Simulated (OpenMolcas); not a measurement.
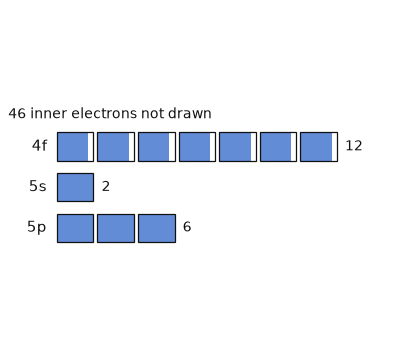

Fig. 1: The outer shells of the leading configuration of the lowest level: a box for each of the 2l + 1 orbitals, shaded by the share of the shell that is filled, with the electron count at the right.

## Multiconfigurational calculation: Tm³⁺ (part 1 of 2)

System: Tm³⁺, among 6 point charges of −0.5 e at 2.32 Å, trigonal antiprism (D3d), axial distortion 0.95, whose field is part of the energies.
Method: state-averaged CASSCF, active space 12 electrons in the shell 4f, basis ANO-RCC-VDZP, DKH2 scalar Hamiltonian, spin-orbit coupling by RASSI with atomic mean-field integrals (OpenMolcas).

## The program's output (extracts)
```
--- SEWARD ---
Basis set label: TM.ANO-RCC...7S6P4D2F1G.

      Electronic valence basis set:
      ------------------
      Associated Effective Charge  69.000000 au
      Associated Actual Charge     69.000000 au
      Nuclear Model: Point charge

      Shell  nPrim  nBasis  Cartesian Spherical Contaminant
         s      25       7        X
         p      22       6        X
         d      15       4                 X
         f      11       2                 X
         g       4       1                 X
                  Relativistic Douglas-Kroll-Hess integrals:
                    - DKH order of Hamiltonian: 2
                    - DKH order of Properties : 0
                  Atomic mean-field integrals
--- RASSCF ---
Wave function specifications:
      -----------------------------

      Number of closed shell electrons          54
      Number of electrons in active shells      12
      Max number of holes in RAS1 space          0
      Max nr of electrons in RAS3 space          0
      Number of inactive orbitals               27
      Number of active orbitals                  7
      Number of secondary orbitals              34
      Spin quantum number                      1.0
      State symmetry                             1
Orbital specifications:
      -----------------------

      Symmetry species                           1   2
                                                ag  au
      Frozen orbitals                            0   0
      Inactive orbitals                         15  12
      Active orbitals                            0   7
      RAS1 orbitals                              0   0
      RAS2 orbitals                              0   7
      RAS3 orbitals                              0   0
      Secondary orbitals                        21  13
      Deleted orbitals                           0   0
      Number of basis functions                 36  32
      Number of CSFs                            21
      Number of root(s) required                21
      Iter CI   SX   CI       RASSCF       Energy    max ROT     max BLB   max BLB  Level Ln srch  Step   QN
          iter iter root      energy       change     param      element    value   shift minimum  type update
 Nr of preliminary CI iterations:   1
      Total energies have been shifted. Add               -13000.00 au
        1   1    7    0  -555.22308540    0.00E+00  -6.45E-02   14  27 2  4.28E-01*  0.03   0.00    SX    NO
        2   1    8    0  -555.24968788   -2.66E-02* -7.30E-02   19  32 2 -4.37E-01*  0.00   0.00    SX    NO
        3   1    7    0  -555.21541447    3.43E-02* -7.53E-02   14  27 2  5.04E-01*  0.02   0.00    SX    NO
        4   1    8    0  -555.21916506   -3.75E-03*  7.87E-02   19  32 2 -4.76E-01*  0.00   0.00    SX    NO
        5   1    7    0  -555.18535336    3.38E-02* -2.45E-02   19  32 2  5.48E-01*  0.04   0.48    LS   YES
        6   1    7    0  -555.35760057   -1.72E-01*  2.96E-02   13  26 2  2.16E-01*  0.00   1.66    SX   YES
        7   1    8    0  -555.36928723   -1.17E-02*  2.49E-02   19  32 2 -1.68E-01*  0.00   0.55    SX   YES
        8   1    7    0  -555.37312402   -3.84E-03*  2.26E-02   19  32 2  1.55E-01*  0.00   0.53    SX   YES
        9   1    8    0  -555.37611696   -2.99E-03*  2.10E-02   19  32 2 -1.38E-01*  0.00   0.52    SX   YES
       10   1    7    0  -555.37724589   -1.13E-03* -2.00E-02   19  32 2  1.34E-01*  0.00   0.51    SX   YES
       11   1    7    0  -555.37859278   -1.35E-03*  1.93E-02   19  32 2 -1.25E-01*  0.00   0.51    SX   YES
       12   1    7    0  -555.37898827   -3.95E-04* -1.88E-02   19  32 2  1.24E-01*  0.00   0.51    SX   YES
       13   1    7    0  -555.37975960   -7.71E-04* -1.84E-02   19  32 2 -1.18E-01*  0.00   0.51    SX   YES
       14   1    7    0  -555.37986493   -1.05E-04*  1.81E-02   19  32 2  1.19E-01*  0.00   0.50    SX   YES
       15   1    7    0  -555.38037809   -5.13E-04* -1.79E-02   19  32 2 -1.15E-01*  0.00   0.51    SX   YES
       16   1    7    0  -555.38034549    3.26E-05* -1.28E-02   19  32 2  1.16E-01*  0.00   0.50    SX   YES
       17   1    7    0  -555.38806557   -7.72E-03* -3.85E-03   19  32 2 -4.97E-02*  0.00   0.70    QN   YES
       18   1    5    0  -555.38983333   -1.77E-03*  2.97E-05   10  23 2  1.73E-04*  0.00   1.00    QN   YES
       19   1    4    0  -555.38983337   -3.53E-08*  4.26E-06   10  23 2  2.27E-05   0.00   1.15    QN   YES
       20   1    3    0  -555.38983337   -6.48E-10   7.68E-08    8  24 2 -5.40E-07   0.00   1.00    QN   YES
      Convergence after 20 iterations
       21   1    3    0  -555.38983337    5.46E-12   7.68E-08   14  23 2 -6.91E-08   0.00   1.00    QN   YES
      Natural orbitals and occupation numbers for root  1
      sym 2:   2.000000   1.768416   1.332707   1.898877   1.332707   1.768416   1.898877
      Natural orbitals and occupation numbers for root  2
      sym 2:   1.989747   1.584473   1.425779   2.000000   1.425779   1.989747   1.584473
      Natural orbitals and occupation numbers for root  3
      sym 2:   1.404890   2.000000   1.979726   1.615384   1.615384   1.404890   1.979726
::    RASSCF root number  1 Total energy: -13555.42658285
::    RASSCF root number  2 Total energy: -13555.42648501
::    RASSCF root number  3 Total energy: -13555.42648501
::    RASSCF root number  4 Total energy: -13555.42623152
::    RASSCF root number  5 Total energy: -13555.42623152
::    RASSCF root number  6 Total energy: -13555.42594800
::    RASSCF root number  7 Total energy: -13555.42581740
::    RASSCF root number  8 Total energy: -13555.42565379
::    RASSCF root number  9 Total energy: -13555.42565379
::    RASSCF root number 10 Total energy: -13555.42561684
::    RASSCF root number 11 Total energy: -13555.42561684
::    RASSCF root number 12 Total energy: -13555.39006419
::    RASSCF root number 13 Total energy: -13555.39005338
::    RASSCF root number 14 Total energy: -13555.38979715
::    RASSCF root number 15 Total energy: -13555.38979715
::    RASSCF root number 16 Total energy: -13555.38970197
::    RASSCF root number 17 Total energy: -13555.38969606
::    RASSCF root number 18 Total energy: -13555.38969606
::    RASSCF root number 19 Total energy: -13555.25740451
::    RASSCF root number 20 Total energy: -13555.25740450
::    RASSCF root number 21 Total energy: -13555.25656322
--- RASSCF ---
Wave function specifications:
      -----------------------------

      Number of closed shell electrons          54
      Number of electrons in active shells      12
      Max number of holes in RAS1 space          0
      Max nr of electrons in RAS3 space          0
      Number of inactive orbitals               27
      Number of active orbitals                  7
      Number of secondary orbitals              34
      Spin quantum number                      0.0
      State symmetry                             1
Orbital specifications:
      -----------------------

      Symmetry species                           1   2
                                                ag  au
      Frozen orbitals                            0   0
      Inactive orbitals                         15  12
      Active orbitals                            0   7
      RAS1 orbitals                              0   0
      RAS2 orbitals                              0   7
      RAS3 orbitals                              0   0
      Secondary orbitals                        21  13
      Deleted orbitals                           0   0
      Number of basis functions                 36  32
      Number of CSFs                            28
      Number of root(s) required                28
      Iter CI   SX   CI       RASSCF       Energy    max ROT     max BLB   max BLB  Level Ln srch  Step   QN
          iter iter root      energy       change     param      element    value   shift minimum  type update
 Nr of preliminary CI iterations:   1
        1   1    0    0-13555.30483548    0.00E+00   0.00E+00   14  27 2 -7.98E-03*  0.00   0.00    SX    NO
      Natural orbitals and occupation numbers for root  1
      sym 2:   1.999289   1.459538   1.984448   1.203365   1.984448   1.909373   1.459540
      Natural orbitals and occupation numbers for root  2
      sym 2:   1.673209   1.326254   1.147246   1.986088   1.907057   1.981596   1.978551
      Natural orbitals and occupation numbers for root  3
      sym 2:   1.220034   1.222031   1.797062   1.999998   1.794538   1.983206   1.983131
::    RASSCF root number  1 Total energy: -13555.38537841
::    RASSCF root number  2 Total energy: -13555.38536700
::    RASSCF root number  3 Total energy: -13555.38536700
::    RASSCF root number  4 Total energy: -13555.38480420
::    RASSCF root number  5 Total energy: -13555.38480420
::    RASSCF root number  6 Total energy: -13555.38469581
::    RASSCF root number  7 Total energy: -13555.38469581
::    RASSCF root number  8 Total energy: -13555.38463669
::    RASSCF root number  9 Total energy: -13555.38450591
::    RASSCF root number 10 Total energy: -13555.29891082
::    RASSCF root number 11 Total energy: -13555.29891082
::    RASSCF root number 12 Total energy: -13555.29837467
::    RASSCF root number 13 Total energy: -13555.29837466
::    RASSCF root number 14 Total energy: -13555.29797799
::    RASSCF root number 15 Total energy: -13555.27205382
::    RASSCF root number 16 Total energy: -13555.27200511
::    RASSCF root number 17 Total energy: -13555.27200511
::    RASSCF root number 18 Total energy: -13555.27187992
::    RASSCF root number 19 Total energy: -13555.27187992
::    RASSCF root number 20 Total energy: -13555.27177022
::    RASSCF root number 21 Total energy: -13555.27159956
::    RASSCF root number 22 Total energy: -13555.27143434
::    RASSCF root number 23 Total energy: -13555.27143434
::    RASSCF root number 24 Total energy: -13555.27104813
::    RASSCF root number 25 Total energy: -13555.27104813
::    RASSCF root number 26 Total energy: -13555.27029585
::    RASSCF root number 27 Total energy: -13555.27029547
::    RASSCF root number 28 Total energy: -13555.04983961
```

(Continued in part 2.) Outcome of the run: converged.

The OpenMolcas run behind this took 8.7 s of wall time on one thread (processor not recorded).
